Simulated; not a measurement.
**C5H8AlFO3: single points with varied inputs**

How do the results and run time of C5H8AlFO3 respond when the settings are drawn wide?

Program: an electronic-structure code, Gaussian basis. Level of theory: the settings change from run to run. These are calculated values, not measurements.

**1. The geometry**

The structure was relaxed beforehand with PBE0-D4 in a triple-zeta def2 set.

SMILES `CC1=CC(C)=[O+][Al-]([OH])([F])[O]1`, 18 atoms, charge 0, spin multiplicity 1.

Atoms are counted from 1 here; the program's logs count them from 0.

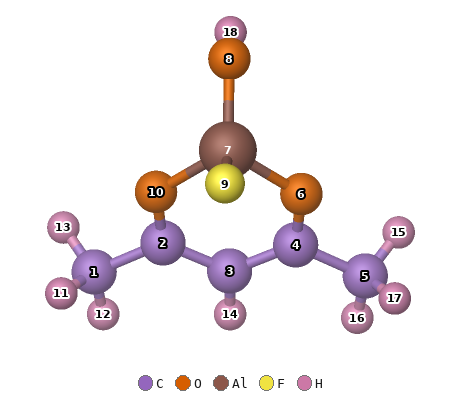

The structure; carbon purple, oxygen orange, aluminium brown, fluorine yellow, hydrogen pink; atoms are numbered from 1 in the order of the file.

**2. r2SCAN0/aug-cc-pVDZ**

This run has charge -1, multiplicity 2, atoms shaken by 0.03 Å, high accuracy.

Contents of in.yaml:

```yaml
crystal:
  periodic: [false, false, false]
  atoms:
    - {symbol: C, position_ang: [2.025001, -1.246867, -1.299323]}
    - {symbol: C, position_ang: [1.052324, -0.489860, -0.489786]}
    - {symbol: C, position_ang: [-0.224493, -0.234585, -0.960732]}
    - {symbol: C, position_ang: [-1.170416, 0.379453, -0.142162]}
    - {symbol: C, position_ang: [-2.521857, 0.635217, -0.649289]}
    - {symbol: O, position_ang: [-0.975532, 0.853241, 0.954961]}
    - {symbol: Al, position_ang: [0.694455, 0.923231, 1.918330]}
    - {symbol: O, position_ang: [0.549932, 0.234116, 3.449281]}
    - {symbol: F, position_ang: [1.263086, 2.380037, 1.750218]}
    - {symbol: O, position_ang: [1.466788, -0.095105, 0.662024]}
    - {symbol: H, position_ang: [2.887696, -0.634638, -1.576578]}
    - {symbol: H, position_ang: [1.572028, -1.603460, -2.280570]}
    - {symbol: H, position_ang: [2.365982, -2.137148, -0.751336]}
    - {symbol: H, position_ang: [-0.468779, -0.545897, -1.889859]}
    - {symbol: H, position_ang: [-3.316043, 0.223406, 0.034800]}
    - {symbol: H, position_ang: [-2.699560, 0.224722, -1.674330]}
    - {symbol: H, position_ang: [-2.746207, 1.729268, -0.755387]}
    - {symbol: H, position_ang: [0.274427, -0.596772, 3.614269]}
basis:
  gaussian: {orbitals: aug-cc-pVDZ}
total_charge: -1
magnetization: {spin_polarized: true, initial_magnetization: 1}
hamiltonian: {xc: {name: r2SCAN0}}
accuracy: high
```

On the command line:

```
> dft run in.yaml --threads 4 --pin off --events-out ev --progress --plain --max-ram 66560MiB --backend cuda --devices 0, --max-vram 37GiB
```

The log of the run:

```text
Functional definition: r2SCAN0
  name "r2SCAN0"
  cite "Bursch, Neugebauer, Ehlert & Grimme, J. Chem. Phys. 156, 134105 (2022) doi:10.1063/5.0086040"
  cite "Furness, Kaplan, Ning, Perdew & Sun, J. Phys. Chem. Lett. 11, 8208 (2020) doi:10.1021/acs.jpclett.0c02405"
  cite "Furness, Kaplan, Ning, Perdew & Sun, J. Phys. Chem. Lett. 11, 9248 (2020) doi:10.1021/acs.jpclett.0c03077"
  parent r2scan
  parameter a = 0.25
  parameter k0 = 0.174
  parameter k1 = 0.065
  parameter a1 = 4.9479
  exchange = (1 - a)*r2scan_x(k0 = k0, k1 = k1, a1 = a1) + a*exact_x
  correlation = r2scan_c
5966 factors; integrals over basis functions are off by at most 3.5e-9 eV
mean field evaluation 1: about -20753.9298 eV, gradient 5.9e1 eV
mean field evaluation 2: about -20740.7843 eV, gradient 7.7e1 eV
mean field evaluation 4: about -20768.1470 eV, gradient 3.5e0 eV
mean field evaluation 8: about -20768.5307 eV, gradient 8.7e-1 eV
mean field evaluation 16: about -20768.5375 eV, gradient 4.9e-3 eV
mean field evaluation 32: about -20768.5375 eV, gradient 7.9e-6 eV
mean field evaluation 64: about -20768.2224 eV, gradient 1.2e0 eV
mean field -20768.53749516 eV, -763.2296755267 hartree, gradient 6.4e-8 eV, S^2 0.787836; 6 other end points of the search recorded, 0 dependent functions left out
reference -20768.53752197 eV, -763.2296765120 hartree; 43, 42 occupied and 263, 264 virtual orbitals, 5966 factors
Total energy: -20768.53752197 eV, -763.2296765120 hartree
```

It took 39 s on 1 × H100 (card shared with other runs) with 4 threads of AMD EPYC 7R13, shared host; peak host memory 1.9 GiB.

⟨S²⟩ 0.788.

**3. MP2/6-31G***

Set apart from the defaults: atoms shaken by 0.08 Å, density fitting with def2-universal-jkfit, finite nuclei.

Contents of in.yaml:

```yaml
crystal:
  periodic: [false, false, false]
  atoms:
    - {symbol: C, position_ang: [2.151105, -1.246474, -1.471764]}
    - {symbol: C, position_ang: [1.194711, -0.495857, -0.522723]}
    - {symbol: C, position_ang: [-0.335478, -0.227647, -1.084106]}
    - {symbol: C, position_ang: [-1.160395, 0.385831, -0.060302]}
    - {symbol: C, position_ang: [-2.636247, 0.517466, -0.677886]}
    - {symbol: O, position_ang: [-0.988347, 0.787118, 0.949118]}
    - {symbol: Al, position_ang: [0.649127, 0.867135, 1.880832]}
    - {symbol: O, position_ang: [0.650854, 0.275929, 3.404586]}
    - {symbol: F, position_ang: [1.367060, 2.377107, 1.761015]}
    - {symbol: O, position_ang: [1.497870, -0.162632, 0.769457]}
    - {symbol: H, position_ang: [2.894329, -0.654567, -1.528591]}
    - {symbol: H, position_ang: [1.540007, -1.452936, -2.317652]}
    - {symbol: H, position_ang: [2.508382, -2.051595, -0.734094]}
    - {symbol: H, position_ang: [-0.514832, -0.558905, -1.871798]}
    - {symbol: H, position_ang: [-3.228401, 0.175700, -0.031485]}
    - {symbol: H, position_ang: [-2.630720, 0.152324, -1.561658]}
    - {symbol: H, position_ang: [-2.737169, 1.672416, -0.706542]}
    - {symbol: H, position_ang: [0.263835, -0.522163, 3.641323]}
basis:
  gaussian: {orbitals: "6-31G*", fitting: {mean_field: def2-universal-jkfit}, nuclear_model: gaussian}
hamiltonian: {xc: {name: HF}}
correlation: {method: mp2}
```

On the command line:

```
> dft run in.yaml --threads 4 --pin off --events-out ev --progress --plain --max-ram 66560MiB --backend cpu
```

The log of the run:

```text
Functional definition: HF
  name "HF"
  cite "Fock, Z. Phys. 61, 126 (1930) doi:10.1007/BF01340294"
  parent pbe
  exchange = exact_x
  correlation = 0
955 factors; integrals over basis functions are off by at most 5.4e-2 eV
mean field evaluation 1: about -20670.8782 eV, gradient 6.4e1 eV
mean field evaluation 2: about -20676.8298 eV, gradient 3.6e1 eV
mean field evaluation 4: about -20679.1174 eV, gradient 2.0e0 eV
mean field evaluation 8: about -20679.1302 eV, gradient 1.8e-6 eV
mean field -20679.13018303 eV, -759.9440174084 hartree, gradient 1.8e-6 eV, S^2 0.000000; 0 other end points of the search recorded, 0 dependent functions left out
14 core orbitals not correlated: weight in the atoms' cores, before any rotation towards them, 1.000 or more for the frozen orbitals, at most 0.000 for the correlated occupied ones
reference -20679.13018303 eV, -759.9440174084 hartree; 28, 28 occupied and 128, 128 virtual orbitals, 955 factors
second order -37.63390839 eV of doubles, -0.00000000 eV of singles
Total energy: -20716.76409141 eV, -761.3270380324 hartree
```

It took 1.8 s on 4 threads of AMD EPYC 7R13, shared host; peak memory 0.4 GiB.

**4. PBE/def2-SVP**

Set apart from the defaults: a point charge of 0.50 e beside it, D3(BJ) with three-body dispersion, the search for lower states set to light.

Contents of in.yaml:

```yaml
crystal:
  periodic: [false, false, false]
  atoms:
    - {symbol: C, position_ang: [2.022531, -1.262632, -1.317665]}
    - {symbol: C, position_ang: [1.058705, -0.507295, -0.468919]}
    - {symbol: C, position_ang: [-0.237610, -0.253673, -0.917058]}
    - {symbol: C, position_ang: [-1.186149, 0.427129, -0.153773]}
    - {symbol: C, position_ang: [-2.564864, 0.647278, -0.673921]}
    - {symbol: O, position_ang: [-0.956391, 0.893229, 1.010703]}
    - {symbol: Al, position_ang: [0.640197, 0.916333, 1.866990]}
    - {symbol: O, position_ang: [0.583483, 0.254588, 3.425000]}
    - {symbol: F, position_ang: [1.260425, 2.445244, 1.758409]}
    - {symbol: O, position_ang: [1.502529, -0.130547, 0.665700]}
    - {symbol: H, position_ang: [2.888624, -0.626809, -1.518388]}
    - {symbol: H, position_ang: [1.582786, -1.588285, -2.258187]}
    - {symbol: H, position_ang: [2.387012, -2.128659, -0.760112]}
    - {symbol: H, position_ang: [-0.524678, -0.613915, -1.893861]}
    - {symbol: H, position_ang: [-3.284778, 0.233998, 0.036452]}
    - {symbol: H, position_ang: [-2.716325, 0.200355, -1.654399]}
    - {symbol: H, position_ang: [-2.753555, 1.722545, -0.727895]}
    - {symbol: H, position_ang: [0.260356, -0.617483, 3.632826]}
basis:
  gaussian: {orbitals: def2-SVP, point_charges: [{charge: 0.50, position_ang: [7.051, 0.865, 0.259]}]}
hamiltonian: {xc: {name: PBE}, dispersion: d3bjatm}
scf: {lower_state_search: light}
output: {forces: true}
```

The command is unchanged.

The log of the run, shortened:

```text
Functional definition: PBE
  name "PBE"
  cite "Perdew, Burke & Ernzerhof, Phys. Rev. Lett. 77, 3865 (1996) doi:10.1103/PhysRevLett.77.3865"
  parent pbe
[...]
2024 factors; their error is unknown
[...]
mean field -20744.42452033 eV, -762.3435400463 hartree, gradient 4.7e-5 eV, S^2 0.000000; 0 other end points of the search recorded, 0 dependent functions left out
[...]
reference -20744.42457276 eV, -762.3435419728 hartree; 42, 42 occupied and 142, 142 virtual orbitals, 2024 factors
Total energy: -20744.86889205 eV, -762.3598704058 hartree
Atom 0 at     2.022531    -1.262632    -1.317665 Å, force    -0.154342     0.051457     0.027994 eV/Å
Atom 1 at     1.058705    -0.507295    -0.468919 Å, force    -0.007731    -0.295875    -0.597056 eV/Å
Atom 2 at    -0.237610    -0.253673    -0.917058 Å, force     0.141103    -0.106050    -0.156840 eV/Å
[...]
Atom 8 at     1.260425     2.445244     1.758409 Å, force     0.396393     0.771270    -0.087986 eV/Å
Atom 9 at     1.502529    -0.130547     0.665700 Å, force     0.736723     0.062670     0.646337 eV/Å
Atom 10 at     2.888624    -0.626809    -1.518388 Å, force     0.447669     0.300060    -0.125478 eV/Å
Atom 11 at     1.582786    -1.588285    -2.258187 Å, force    -0.173925    -0.184653    -0.493237 eV/Å
Atom 12 at     2.387012    -2.128659    -0.760112 Å, force     0.197814    -0.453321     0.264167 eV/Å
Atom 13 at    -0.524678    -0.613915    -1.893861 Å, force    -0.165399    -0.204432    -0.549803 eV/Å
Atom 14 at    -3.284778     0.233998     0.036452 Å, force    -0.385513    -0.176398     0.354988 eV/Å
Atom 15 at    -2.716325     0.200355    -1.654399 Å, force    -0.119913    -0.212842    -0.500011 eV/Å
Atom 16 at    -2.753555     1.722545    -0.727895 Å, force    -0.131848     0.536976    -0.010858 eV/Å
Atom 17 at     0.260356    -0.617483     3.632826 Å, force    -0.257757    -0.657775     0.223939 eV/Å
Dipole moment:    -0.621786    -0.849993    -0.976708 e Å
```

Run time: 2.4 s. Hardware: 4 threads of AMD EPYC 7R13, shared host; peak memory 0.31 GiB.

Largest force 0.982 eV/Å, dipole 6.90 D.

**5. revPBE/def2-mTZVP**

Options: D3(BJ) with three-body dispersion.

in.yaml, as its differences from that of step 4:

```diff
@@ -22,5 +22,3 @@
 basis:
-  gaussian: {orbitals: def2-SVP, point_charges: [{charge: 0.50, position_ang: [7.051, 0.865, 0.259]}]}
-hamiltonian: {xc: {name: PBE}, dispersion: d3bjatm}
-scf: {lower_state_search: light}
-output: {forces: true}
+  gaussian: {orbitals: def2-mTZVP}
+hamiltonian: {xc: {name: revPBE}, dispersion: d3bjatm}
```

Launched as before.

The log of the run:

```text
Functional definition: revPBE
  name "revPBE"
  cite "Zhang & Yang, Phys. Rev. Lett. 80, 890 (1998) doi:10.1103/PhysRevLett.80.890"
  cite "Perdew, Burke & Ernzerhof, Phys. Rev. Lett. 77, 3865 (1996) doi:10.1103/PhysRevLett.77.3865"
  parameter kappa = 1.245
  parameter beta = 0.06672455060314922
  exchange = pbe_x(kappa = kappa, mu = beta*pi^2/3)
  correlation = pbe_c(beta = beta)
2102 factors; their error is unknown
mean field evaluation 1: about -20750.2614 eV, gradient 1.2e2 eV
mean field evaluation 2: about -20686.0477 eV, gradient 2.1e2 eV
mean field evaluation 4: about -20775.7107 eV, gradient 1.1e1 eV
mean field evaluation 8: about -20775.9821 eV, gradient 1.9e-1 eV
mean field evaluation 16: about -20775.8969 eV, gradient 3.8e-3 eV
mean field -20775.89691792 eV, -763.5001293247 hartree, gradient 4.1e-5 eV, S^2 0.000000; 0 other end points of the search recorded, 0 dependent functions left out
reference -20775.89699438 eV, -763.5001321345 hartree; 42, 42 occupied and 190, 190 virtual orbitals, 2102 factors
Total energy: -20776.99070855 eV, -763.5403253891 hartree
```

Run time: 2.6 s. Hardware: 4 threads of AMD EPYC 7R13, shared host; peak memory 0.43 GiB.

**6. B97/pcseg-2**

Set apart from the defaults: charge -1, multiplicity 2.

in.yaml, as its differences from that of step 5:

```diff
@@ -22,3 +22,5 @@
 basis:
-  gaussian: {orbitals: def2-mTZVP}
-hamiltonian: {xc: {name: revPBE}, dispersion: d3bjatm}
+  gaussian: {orbitals: pcseg-2}
+total_charge: -1
+magnetization: {spin_polarized: true, initial_magnetization: 1}
+hamiltonian: {xc: {name: B97}}
```

On the command line:

```
> dft run in.yaml --threads 4 --pin off --events-out ev --progress --plain --max-ram 66560MiB --backend cuda --devices 0, --max-vram 37GiB
```

The log of the run, shortened:

```text
Functional definition: B97
  name "B97"
  cite "Becke, J. Chem. Phys. 107, 8554 (1997) doi:10.1063/1.475007"
[...]
      + integral(e_c_pw_opposite_spin*poly(b97_u_opposite, cos0, cos1, cos2))
2096 factors; their error is unknown
[...]
mean field -20777.87369352 eV, -763.5727744883 hartree, gradient 5.2e-5 eV, S^2 0.765542; 0 other end points of the search recorded, 0 dependent functions left out
reference -20777.87375262 eV, -763.5727766602 hartree; 43, 42 occupied and 373, 374 virtual orbitals, 2096 factors
Total energy: -20777.87375262 eV, -763.5727766602 hartree
```

Wall time 12 s (1 × H100 (card shared with other runs) with 4 threads of AMD EPYC 7R13, shared host); peak host memory 1.2 GiB.

⟨S²⟩ 0.766.

(Part 1 of 2 ends here.)
